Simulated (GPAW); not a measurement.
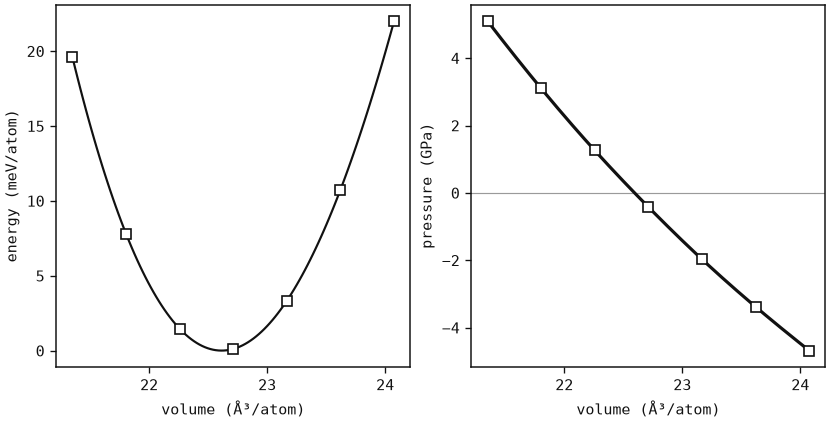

Energy and pressure against volume for Y₂C, space group R-3m (No. 166).

A third-order Birch–Murnaghan fit gives V0 = 22.61 Å³/atom, B0 = 81.8 GPa and B′ = 3.3. The energy is 19.62 meV/atom at volume 21.35 Å³/atom and 22.01 meV/atom at 24.08 Å³/atom; the lowest computed point is at volume 22.71 Å³/atom (0.11 meV/atom), in a single well. The pressure falls from 5.10 GPa at volume 21.35 Å³/atom to −4.68 GPa at 24.08 Å³/atom, and changes sign near 22.60 Å³/atom.

Calculation (GPAW 26.7.0): PAW DFT in plane waves, on a grid or in atomic orbitals, no spin polarisation; energies at scaled volumes of the given cell, shape and fractions fixed, counted from the fit's minimum, third-order Birch-Murnaghan fit. Level: PBE.

```tsv
setting	value
k mesh	9×9×9
occupations	Fermi–Dirac
smearing width	0.05 eV
potentials	GPAW PAW data sets (gpaw data 1.2.1)
wave cutoff	800 eV
program settings	basis pw
```

Starting cell:
```cif
data_structure
_symmetry_space_group_name_H-M 'P 1'
_symmetry_Int_Tables_number 1
_cell_length_a 6.3432
_cell_length_b 6.3432
_cell_length_c 6.3432
_cell_angle_alpha 33.205
_cell_angle_beta 33.205
_cell_angle_gamma 33.205
_cell_volume 68.14
loop_
_atom_site_label
_atom_site_type_symbol
_atom_site_fract_x
_atom_site_fract_y
_atom_site_fract_z
_atom_site_occupancy
Y1 Y 0.74207 0.74207 0.74207 1
Y2 Y 0.25793 0.25793 0.25793 1
C1 C 0.00000 0.00000 0.00000 1
```

Limits of the calculation: shape and atomic fractions are frozen while scaling, which makes layered, chain and framework solids too stiff.

Input file:
```
from ase import Atoms
from ase.eos import EquationOfState
from ase.io import Trajectory
from ase.units import GPa
from gpaw import GPAW, PW

atoms = Atoms(['Y', 'Y', 'C'],
              cell=[[1.812415, 1.0463982881, 5.988],
                    [-1.812415, 1.0463982881, 5.988],
                    [0.0, -2.0927965763, 5.988]],
              scaled_positions=[[0.74207, 0.74207, 0.74207],
                                [0.25793, 0.25793, 0.25793],
                                [0.0, 0.0, 0.0]],
              pbc=True)

traj = Trajectory('eos.traj', 'w')
volumes, energies = [], []
for x in [0.94, 0.96, 0.98, 1.0, 1.02, 1.04, 1.06]:
    a = atoms.copy()
    a.set_cell(atoms.cell * x**(1 / 3), scale_atoms=True)
    calc = GPAW(mode=PW(800),
                xc='PBE',
                kpts={'size': (9, 9, 9), 'gamma': True},
                occupations={'name': 'fermi-dirac', 'width': 0.05},
                nbands=27,
                convergence={'density': 1e-05, 'energy': 1e-05},
                maxiter=150,
                txt=f'eos-{x:.2f}.txt')
    a.calc = calc
    energies.append(a.get_potential_energy(force_consistent=True))
    volumes.append(a.get_volume())
    p = -a.get_stress()[:3].mean() / GPa
    calc.write(f'eos-{x:.2f}.gpw')
    traj.write(a)
    print(f'{x:.2f} {volumes[-1]:10.4f} A^3 {energies[-1]:14.6f} eV {p:9.3f} GPa', flush=True)

v0, e0, B = EquationOfState(volumes, energies, eos='birchmurnaghan').fit()
print(f'V0 = {v0:.4f} A^3, E0 = {e0:.6f} eV, B0 = {B / GPa:.2f} GPa')
```

Command:
```bash
OMP_NUM_THREADS=1 python run.py
```

Run time: the PBE equation of state behind this (3 atoms in its input) took 15 min on one thread of AMD EPYC 9R45 (Zen 5). The host was shared with other jobs, which can slow a run.
